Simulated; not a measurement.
# The complex V_Mg-F_O in MgO (Fm-3m) at charge −2, part 2 of 2

Wanted: the geometry of V_Mg-F_O at charge −2 in MgO (Fm-3m), and the states that it brings. We take a cell of 54 host atoms with 1 site emptied and F put on another atom's site.

Plane-wave PAW DFT, r2SCAN; relaxation and single points of a defect supercell at fixed charge in a uniform background.

So far: The structure; Relaxing the atoms, r2SCAN.

## (2) Relaxing the atoms, r2SCAN (continued)

Level of this step: plane-wave PAW DFT, r2SCAN; relaxation of all atoms of a defect supercell at fixed charge in a uniform background; PAW set soft_1.

Relaxation path:

| step | energy less that of the first step (eV) | largest force component (eV/Å) |
| --- | --- | --- |
| 1 | 0.0000 | 2.2733 |
| 2 | -1.9322 | 1.0135 |
| 3 | -2.4919 | 0.0879 |
| 4 | -2.4950 | 0.0342 |
| 5 | -2.4953 | 0.0025 |

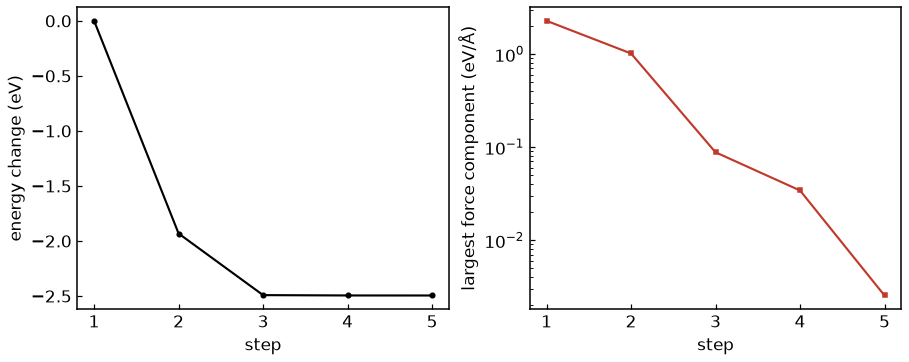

Energy and largest force along the relaxation.

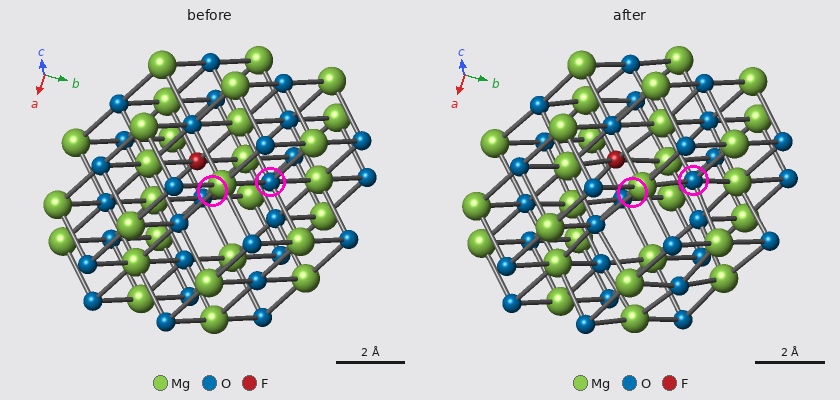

Before and after: the atoms that start within 5 Å of the centre. O34, which moves most, is ringed if it is among them. A ring with no atom in it marks the empty centre.

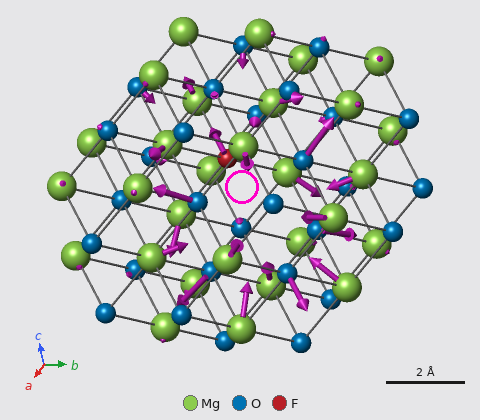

Displacements in the relaxation from the typed sites near the centre, exaggerated, the mean shift taken out; the longest in the cell stands for 0.13 Å. A ring marks the centre wherever it is empty.

The atoms that moved most (Å, from the sites as typed, ahead of the random displacement, the mean shift of all atoms taken out):

| atom | dx | dy | dz | length |
| --- | --- | --- | --- | --- |
| O34 | 0.128 | 0.001 | -0.012 | 0.129 |
| O46 | 0.001 | 0.128 | -0.012 | 0.128 |
| O32 | 0.000 | -0.127 | -0.013 | 0.128 |
| O44 | -0.127 | 0.000 | -0.013 | 0.128 |
| O50 | 0.001 | 0.000 | 0.117 | 0.117 |
| Mg15 | 0.000 | -0.067 | -0.067 | 0.095 |
| Mg39 | -0.067 | 0.000 | -0.067 | 0.095 |
| F28 | 0.000 | 0.000 | -0.094 | 0.094 |

The largest force component ends at 0.0025 eV/Å, within the tolerance of 0.02 eV/Å. The energy fell by 2.50 eV, counted from the randomly displaced start.

The atoms nearest to the centre after the run:

| atom | distance (Å) |
| --- | --- |
| F28 | 1.147 |
| Mg35 | 2.389 |
| Mg47 | 2.392 |
| Mg33 | 2.395 |
| Mg45 | 2.398 |
| O34 | 2.457 |
| O46 | 2.460 |
| O32 | 2.461 |
| O44 | 2.464 |

## (3) Single point

Defect states can disperse in a cell of this size, so the energy is taken again at a 2×2×2 shifted mesh, on the relaxed structure. This run also reports how far each state near the gap is spread, and the spin density at the nuclei.

The sampling is now a 2×2×2 shifted mesh.

qm2_M1.point/input.yaml

```yaml
crystal:
  checkpoint: "../qm2_M1.relax.run"
  host: checkpoint
total_charge: -2
basis:
  ecutwfc: 500
  xc_grid: 2
hamiltonian:
  xc: r2scan
  pseudopotentials: { kind: paw, paw: { folder: soft_1 } }
kpoints:
  mp_grid: { grid: [2, 2, 2], shift: [0.5, 0.5, 0.5] }
magnetization:
  spin_polarized: true
  initial_magnetization: 1
  spin_locking: { lock_magnetization: hard }
scf:
  occupations: { method: fermi_dirac, width: 0.01 }
  max_iter: 100
output:
  forces: true
  eigenvalues: true
  charged_corrections:
    epsilon: 3.24
    static_epsilon: 10.37
    defect_position: [0.583333, 0.583333, 0.416667]
  eigenstates: { localisation: true }
  populations: true
  efg: {}
  band_densities: [{ bands: [v1, v1] }, { bands: [c1, c1] }]
  write_density: true
  write_potential: true
  volumetric_format: npy
  elf: true
checkpoint:
  read: "../qm2_M1.relax.run"
  write: "../qm2_M1.point.run"
  compress: false
  write_wavefunctions: false
  write_every: 100000
```

Command:

```bash
$ dft run input.yaml --threads 8 --pin off --max-ram 15073MiB --backend cpu --events-out ev --progress --plain --runs-dir out
```

Numbers of over 12 decimals in the logs are rounded to 6 here.

What it wrote:

```text
[...]
Warning: at least one further symmetry operation maps every atom of the structure, as the run holds it, onto an atom to within 3.50e-5 (fractional), and is not used: no operation is sought that the atoms, as the run holds them, miss by more than 2.00e-5, [...]
[...]
crystal.checkpoint: the structure is that of <dir>, a `relax` run, at its step 5: its result, under r2scan at a charge of -2 e; 53 atoms read, 0 with a starting moment; crystal.structure_sha256 for this input is
[...]
Crystal: 53 atoms, lattice volume = 502.776 Å³
Basis set: ecut = 500 eV, 12675 PW (Γ), exchange–correlation on 144×144×144 points (8 copies of the dense FFT grid, shifted against one another)
Bands: 266, of which v1, the nominal top of the filled ones, is band 213 counted from 1 (212 counted from 0)
Symmetry: 1 space group operations
[...]
k-points: 4 of 8 (time reversal used)
[...]
Stability of the state it starts from, as read at its close in the collinear treatment: not read, because the mixer in use, unlike msr1, does not test its closes by its own steps (another_mixer); its run was given moments
Starting moments: Σ|m| = 1 μB on 53 of 53 sites; this step starts from the density that it was given
[...]
SCF iter  10: F=-65741.961706 eV  HF=-65741.961706 eV  |F-HF|=1.41e-9  |Δ(HF+E_count)|=   1.35e-8  Δρ=7.98e-7 (↑7.98e-7 ↓7.84e-7)  dr2=1.00e-8  dr2_τ=1.52e-10  dr2_m=1.26e-10  M=1.000 μB ∫|m|=1.015 μB  ethr=1.15e-11  ⟨swp⟩=7.0  Hψ=10379  notcnv=0
SCF 1 converged in 10 iterations: F = -65741.961706 eV  dr2 = 1.00e-8
[...]
this state was not tested for a lower state beside it, because the mixer in use, unlike msr1, does not test its closes by its own steps (another_mixer; see scf.mixing.algorithm and scf.lower_state_search)
SCF converged after 10 iterations
Magnetization: 1.0000 μB (213.0000 up, 212.0000 down)
Absolute magnetization: 1.0150 μB (∫|ρ↑−ρ↓|, with the PAW one-centre terms)
[...]
Per-site moments (μB) at R_I (Å): [(0.00257143, 0.818180), (0.010762, 0.864774), (0.00526576, 0.864875), [... 50 left out ...]
Free energy (F): -65741.961706 eV
[...]
Internal energy: -65741.961706 eV  (E = F + TS)
E sigma→0 (E₀):  -65741.961706 eV
Fermi energy:    13.787765 (↑ 14.529065, ↓ 10.444067) eV
[...]
--- Forces (eV/Å), atoms counted from 1 ---
  atom   1  Mg    -0.00668389    -0.00666794     0.01224282
  atom   2  O     -0.01178512    -0.01149078    -0.01657405
  [... 25 atoms left out ...]
  atom  28  F     -0.00631712    -0.00586272     0.03688319
  [... 3 atoms left out ...]
  atom  32  O      0.00493177     0.00175307     0.04084590
  atom  33  Mg    -0.00416600     0.05751203    -0.00781918
  atom  34  O     -0.02014764    -0.01044102     0.02633041
  atom  35  Mg    -0.05181829     0.00824917    -0.00577667
  [... 8 atoms left out ...]
  atom  44  O      0.00254572     0.00528745     0.04082971
  atom  45  Mg     0.05675552    -0.00405220    -0.00781168
  atom  46  O     -0.01114052    -0.01982183     0.02743019
  atom  47  Mg     0.00787089    -0.05147817    -0.00674484
  [... 4 atoms left out ...]
  atom  52  Mg    -0.01036618    -0.00973407    -0.02388922
  [... 1 atom left out ...]
  max |Σ_I F_I| component: 1.89e-2 eV/Å
--- PAW observables at the nuclei: V_zz in 10²¹ V/m², potentials from the cell's mean, atoms counted from 1 ---
  [... 54 lines on atoms farther from the defect left out ...]
  atom  28  F  V_zz =    -3.098636   η = 0.0139   by run symmetry: allowed
            electrostatic potential = -738.443781 V   contact ρ = 3127.880746 e/Å³   contact ρ_s (e/Å³): all electrons +1.990434, valence +2.017723
  [... 6 lines on atoms farther from the defect left out ...]
  atom  32  O  V_zz =    -2.363419   η = 0.2083   by run symmetry: allowed
[...]
atom  33  Mg V_zz =    +1.297541   η = 0.5588   by run symmetry: allowed
[...]
atom  34  O  V_zz =    -2.364955   η = 0.2213   by run symmetry: allowed
[...]
atom  35  Mg V_zz =    +1.293398   η = 0.5339   by run symmetry: allowed
[...]
atom  44  O  V_zz =    -2.363700   η = 0.2086   by run symmetry: allowed
[...]
atom  45  Mg V_zz =    +1.298089   η = 0.5585   by run symmetry: allowed
[...]
atom  46  O  V_zz =    -2.364576   η = 0.2212   by run symmetry: allowed
[...]
atom  47  Mg V_zz =    +1.293878   η = 0.5352   by run symmetry: allowed
[...]
atom  52  Mg V_zz =    -0.499745   η = 0.3680   by run symmetry: allowed
[...]
--- Charged-cell corrections in eV (Makov–Payne, q = -2.000 e, ε = 3.240 of the electrons, 10.370 with the ions) ---
[...]
E_corr1          = +3.228629  (monopole, q²α_M/2εL)
  F Makov-Payne    = n/a  (the rows are of the electrons' constant alone; dft place-levels tells what screens the charge)
[...]
--- Band table (eV; the first three rows and the last of 8) ---
[...]
[... further k-points left out ...]
--- Löwdin populations: 53 sites ---
  site symbol       q [e]    m [muB]
     0     Mg      8.4502     0.0111
     1      O      7.4389     0.0134
  [... 25 atoms left out ...]
    27      F      7.7754     0.0098
  [... 3 atoms left out ...]
    31      O      7.4501     0.0138
    32     Mg      8.4672     0.0407
    33      O      7.4503     0.0137
    34     Mg      8.4683     0.0420
  [... 8 atoms left out ...]
    43      O      7.4501     0.0138
    44     Mg      8.4672     0.0407
    45      O      7.4503     0.0137
    46     Mg      8.4683     0.0420
  [... 4 atoms left out ...]
    51     Mg      8.4570     0.0191
  [... 1 atom left out ...]
  spilling = 0.008759 (of n_electrons = 425.000000)
--- Band densities, each state counted as filled ---
  window                                       electrons  max residual (eV)  cut levels
  bands: [v1, v1]                    1.000000 + 1.000000             1.6e-4           0
  bands: [c1, c1]                    1.000000 + 1.000000             1.7e-4           0
```

Elapsed: 93 s, on 8 threads of Arm Neoverse V1, shared host; peak memory 6.1 GiB.

Under r2SCAN at a 2×2×2 shifted mesh the largest force component on this structure is 0.06 eV/Å.

From eigenstates.tsv, first k-point; energies on the run's zero. The participation number counts the atoms that a state is spread over, of 53; bands count from 0.

| spin | band | energy (eV) | occupation | participation | largest share on | share |
| --- | --- | --- | --- | --- | --- | --- |
| down | 206 | 7.040 | 1.00 | 13.7 | O34 | 0.11 |
| down | 207 | 7.045 | 1.00 | 23.6 | O32 | 0.06 |
| down | 208 | 7.210 | 1.00 | 10.5 | O50 | 0.18 |
| down | 209 | 7.435 | 1.00 | 8.8 | O32 | 0.21 |
| down | 210 | 7.486 | 1.00 | 7.1 | O50 | 0.32 |
| down | 211 | 7.493 | 1.00 | 8.4 | O46 | 0.22 |
| down | 212 | 13.380 | 0.00 | 50.9 | F28 | 0.04 |
| down | 213 | 15.288 | 0.00 | 46.2 | F28 | 0.06 |
| down | 214 | 15.826 | 0.00 | 37.8 | F28 | 0.09 |
| down | 215 | 16.108 | 0.00 | 46.4 | O30 | 0.05 |
| down | 216 | 16.129 | 0.00 | 46.2 | O10 | 0.03 |
| up | 207 | 7.017 | 1.00 | 23.6 | O32 | 0.06 |
| up | 208 | 7.186 | 1.00 | 10.4 | O50 | 0.18 |
| up | 209 | 7.408 | 1.00 | 8.8 | O32 | 0.21 |
| up | 210 | 7.463 | 1.00 | 6.9 | O50 | 0.33 |
| up | 211 | 7.466 | 1.00 | 8.3 | O46 | 0.22 |
| up | 212 | 13.283 | 1.00 | 50.3 | F28 | 0.04 |
| up | 213 | 15.189 | 0.00 | 44.2 | F28 | 0.07 |
| up | 214 | 15.712 | 0.00 | 38.6 | F28 | 0.09 |
| up | 215 | 16.017 | 0.00 | 46.1 | O30 | 0.05 |
| up | 216 | 16.045 | 0.00 | 46.0 | O10 | 0.03 |
| up | 217 | 16.131 | 0.00 | 45.6 | O53 | 0.05 |

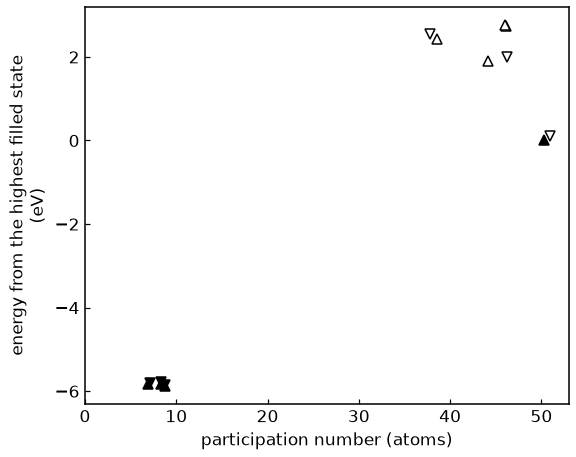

States next to the filling edge at the first k-point: energy against spread. Filled marks are occupied, open marks empty; triangles up and down are the spins.

Valence electrons by atom (Löwdin), nearest atoms first, with the excess over far atoms of the same element, which can also hold differences between inequivalent host sites (the log counts sites from 0):

| atom | distance from the centre (Å) | electrons | excess |
| --- | --- | --- | --- |
| F28 | 1.15 | 7.775 | - |
| Mg35 | 2.39 | 8.468 | 0.007 |
| Mg47 | 2.39 | 8.468 | 0.007 |
| Mg33 | 2.40 | 8.467 | 0.006 |
| Mg45 | 2.40 | 8.467 | 0.006 |
| O34 | 2.46 | 7.450 | 0.008 |
| O46 | 2.46 | 7.450 | 0.008 |
| O32 | 2.46 | 7.450 | 0.008 |

The atoms' spheres hold 0.43 of the 1 μB, none over 0.02 μB.

Isotropic hyperfine couplings from the contact spin densities (Fermi contact term with core polarisation, no dipolar part), the largest:

| atom | isotope | distance from the centre (Å) | contact spin density (e/Å³) | A (MHz) |
| --- | --- | --- | --- | --- |
| F28 | 19F | 1.15 | 1.99 | 1241.0 |
| O30 | 17O | 3.13 | 1.15 | -102.9 |
| O22 | 17O | 3.75 | 1.10 | -98.7 |
| O10 | 17O | 3.75 | 1.10 | -98.7 |
| O26 | 17O | 3.14 | 1.10 | -98.6 |
| O24 | 17O | 3.75 | 1.06 | -95.1 |
| O12 | 17O | 3.75 | 1.06 | -95.1 |
| O40 | 17O | 3.14 | 1.05 | -94.2 |
| O16 | 17O | 3.14 | 1.05 | -94.1 |
| O6 | 17O | 5.26 | 0.880 | -79.1 |

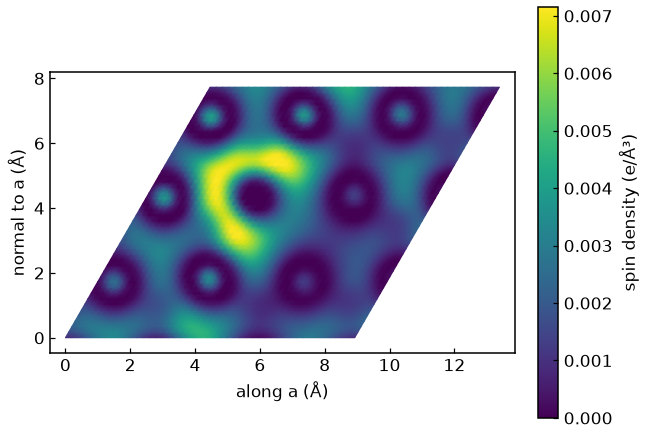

Spin density in the ac plane at fractional y = 0.583, through the centre.

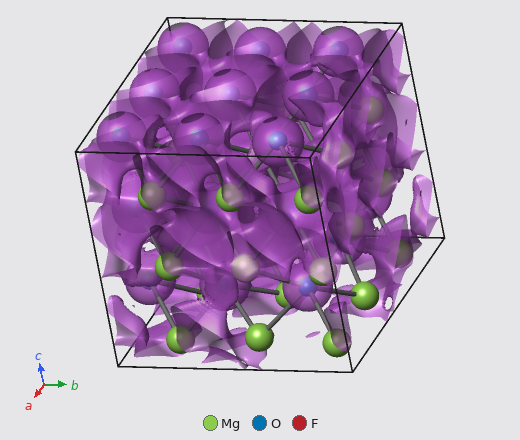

Surface of spin density = 0.0019 e/Å³, which holds about 70 % of the integral of its size.

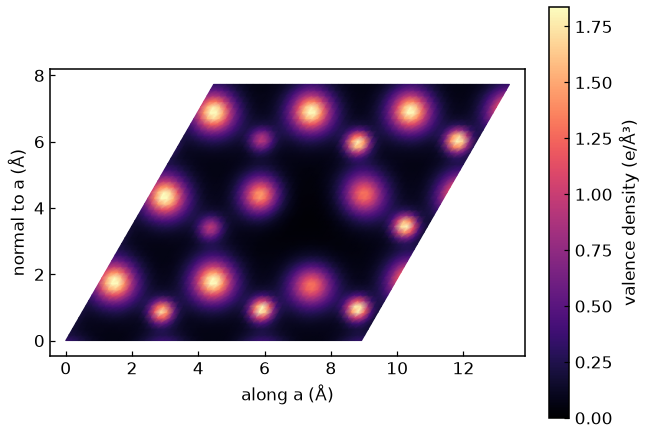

Valence density in the ac plane at fractional y = 0.583, through the centre. It is the smooth field of the valence electrons, not physical close to the nuclei.

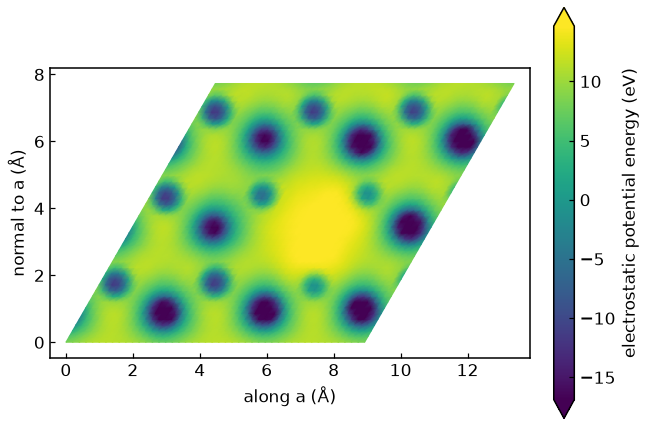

Electrostatic potential energy in the ac plane at fractional y = 0.583, through the centre. With pseudopotentials it is smooth inside the atoms' cores, unlike the true potential.

From the caveats of place-levels on the r2SCAN run of this state at a 2×2×2 shifted mesh, each cut to its opening words:

- charge −2 (1 μB): it parts from the run at its places by a charge that spreads by about 2.5 Å along one vector (1.3 Å or more is wide), by its potential at epsilon 3.24, taken [...]
- charge −2 (1 μB): a band-filling correction moves a carrier to the host's band edge, which changes its energy by -1.532 eV
- charge −2 (1 μB): its alignment with the host at atomic sites is doubtful: the cell is too small to show whether the defect's potential has decayed: take a larger one
- charge −2 (1 μB): the far atoms show a dipole or second moment of the defect's charge, for which the correction takes or leaves out 2.464 eV: further moments aren't read, and [...]
- charge −2 (1 μB): its moments are held at its close (magnetization.spin_locking), by a field of 0.408 eV a Bohr magneton, and its energy and levels are of the state that this [...]
- charge −2 (1 μB): flagged: stability check not made

## (4) Summary of results

```yaml
charge: −2
total_moment: 1.00 μB, locked in the input
energy_gained_in_the_first_finished_relaxation_of_this_state_as_set_up: 2.50 eV, from the randomly displaced start
largest_displacement_from_the_ideal_sites: 0.13 Å
atoms_nearest_to_the_centre: F 1.15, Mg 2.39, Mg 2.39, Mg 2.40, Mg 2.40, O 2.46, O 2.46, O 2.46, O 2.46 Å
states_at_the_filling_edge: highest filled above lowest empty
```

At charge −2 the cell relaxes by 2.50 eV from its start (a figure that depends in part on that start) in its first finished relaxation; after the last one (r2SCAN) atoms stand up to 0.13 Å from the ideal sites. place-levels (r2SCAN) holds charge −2 at 1 μB, and puts (−1/−2) at 5.72 eV (with band filling) above the valence top, with a gap of 5.68 eV. The energy fell by 2.495 eV from the randomly displaced start; against the sites as typed, O34 ends farthest off, by 0.13 Å, once the mean shift is taken out. Against a neutral run at the same places, place-levels reads the difference in charge as wide (2.54 Å where it is widest against the cell, wide from 1.26 Å); the carrier so read can be that of either run. Under r2SCAN at a 2×2×2 shifted mesh, the highest filled level lies above the lowest empty one, over k-points or spin channels, under a smearing of 0.01 eV. Under r2SCAN at a 2×2×2 shifted mesh, the place-levels run that reads this state adds a band-filling term of -1.53 eV, which it does where it finds carriers beyond a band edge of the host. Under r2SCAN the spin or a carrier reads as spread out; as far as it is, those hyperfine couplings shrink as the cell grows and aren't those of a centre alone. What this leaves open: the images are only 8.9 Å apart; r2SCAN makes the gap too small and tends to spread out bound carriers.

[Logs are printed without paths, hosts, clocks, repeated set-up lines and the standing remarks that a program may print on its own settings, such as how far it seeks lower states.]

[Hosts, paths, dates, database ids (printed as entryN), source tags and the programs' standing remarks are cut or masked in the printed files.]

[A defect's name tells the site on which it was built; relaxed atoms can leave that site.]

[For some hosts the program warned that the k-mesh of the response run may be too coarse for force constants and the static dielectric constant; such warnings are not shown here.]
